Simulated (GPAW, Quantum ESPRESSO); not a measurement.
# The K absorption edge of Be beside the emission into the same level

Be in the cubic space group Im3̄m; a = 2.506 Å. The nearest neighbours of the Be atom in question are 14 Be at 2.17 to 2.51 Å. The Be K edge was computed with LDA in GPAW, from dipole transitions into the empty bands. The core level stays filled, so the final states are those of the ground state. Each line is drawn as a Gaussian of 0.9 eV full width that widens to 3.5 eV at 25 eV.

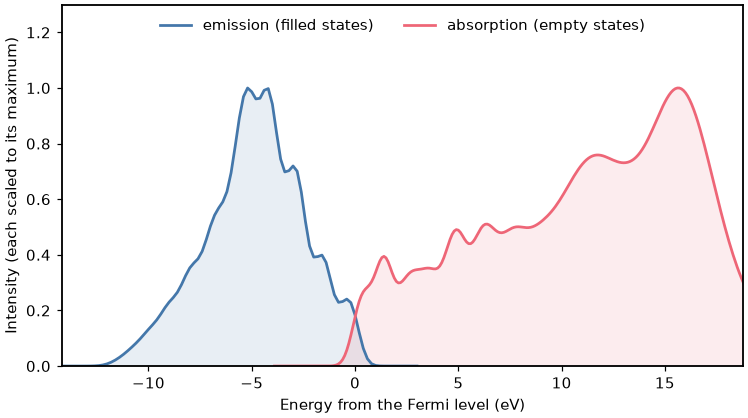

The emission is strongest 4.3 eV below the Fermi level, the absorption 15.6 eV above it. There is no gap on the mesh used, so the filled and empty parts meet. Both parts show p states of the Be atom: emission the filled ones, absorption the empty ones. Small even ripples can come from the mesh. The missing core hole would change the absorption, in the first few eV most of all. This is not the usual form of Be, which has the space group P6₃/mmc.

What the underlying runs cost (LDA, Be, 1 atom), all on 4 MPI ranks of Arm Neoverse V2, shared host:

| program | run | k-mesh | cutoff | spectrum's k-mesh | empty bands | wall time |
| --- | --- | --- | --- | --- | --- | --- |
| Quantum ESPRESSO's pw.x | SCF | 15×15×15 | 40 Ry | – | – | 1.2 s |
| GPAW | core-level spectrum | 19×19×19 | 500 eV | 17×17×17 | 8 | – |

[This study's Quantum ESPRESSO runs used version 7.5.]
